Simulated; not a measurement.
# RbMnF₃: constrained or rigid moments?

RbMnF₃, cubic, space group Pm3̄m (No. 221); a = 4.232 Å. Both sets of couplings belong to the same antiferromagnetic state, computed with LDA+U (a plane-wave cutoff of 420 eV and 3 × 6 × 6 k-points for the magnetic cell of 10 atoms), with U = 4 eV on Mn d. One comes from small turns of the moments, whose directions were held while everything else could respond; the other from the magnetic force theorem: the moments turn rigidly by small angles and nothing else responds. Energies follow E = −Σ J(ij) e(i)·e(j) with each pair counted twice, so J > 0 favours parallel moments.

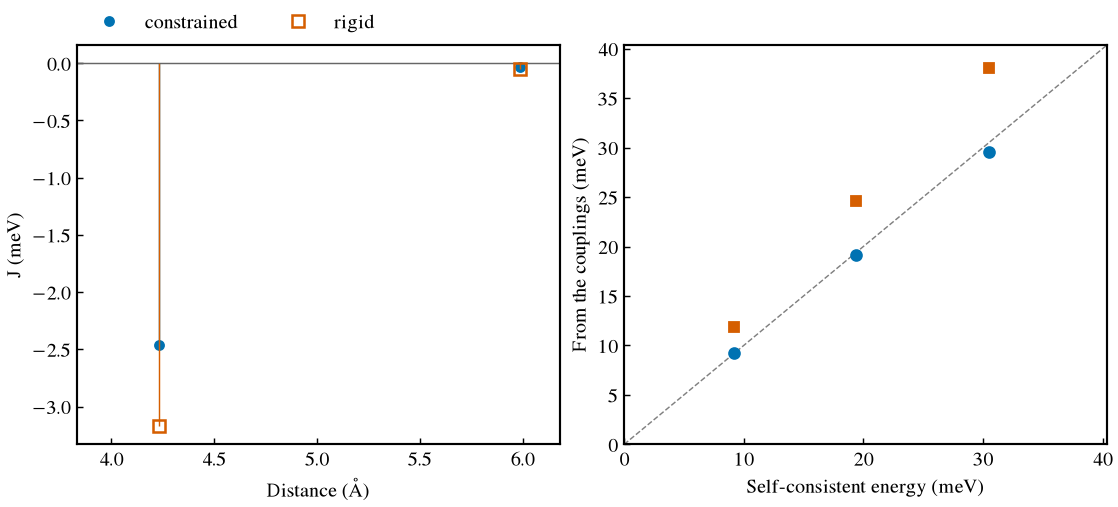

At 4.23 Å, where coupling is strongest, J is −2.46 meV with constrained and −3.17 meV with rigid moments. The second plot sets the energies of three other collinear orders, as the couplings predict them, against self-consistent runs (all per magnetic atom and from this state). The constrained set is off by 0.91 meV at most, the rigid one by 7.60 meV, and the constrained set is closer for every order. Rigid moments are the cheaper approximation; they can miss the size of a coupling and at times its sign. The measured Néel temperature is about 83.5 K (arXiv:2110.13026). The cell is a computed one from the Materials Project, not a measured one.

Run times and hardware (LDA+U, spin-polarised, RbMnF3, cutoff 420 eV), all on 4 threads of Arm Neoverse V1, shared host:

| run | atoms | k-mesh | runs | wall time |
| --- | --- | --- | --- | --- |
| SCF | 5 | 6×6×6 | 1 | 2.4 s |
| SCF | 10 | 6×6×3 | 1 | 5.5 s |
| SCF | 10 | 6×3×6 | 1 | 5.7 s |
| SCF, exchange couplings and bands, from a saved state | 10 | 3×6×6 | 2 | 32 s to 3.2 min each |

Each time is that of one step. Some steps read the files of earlier runs, which need not all be listed here.
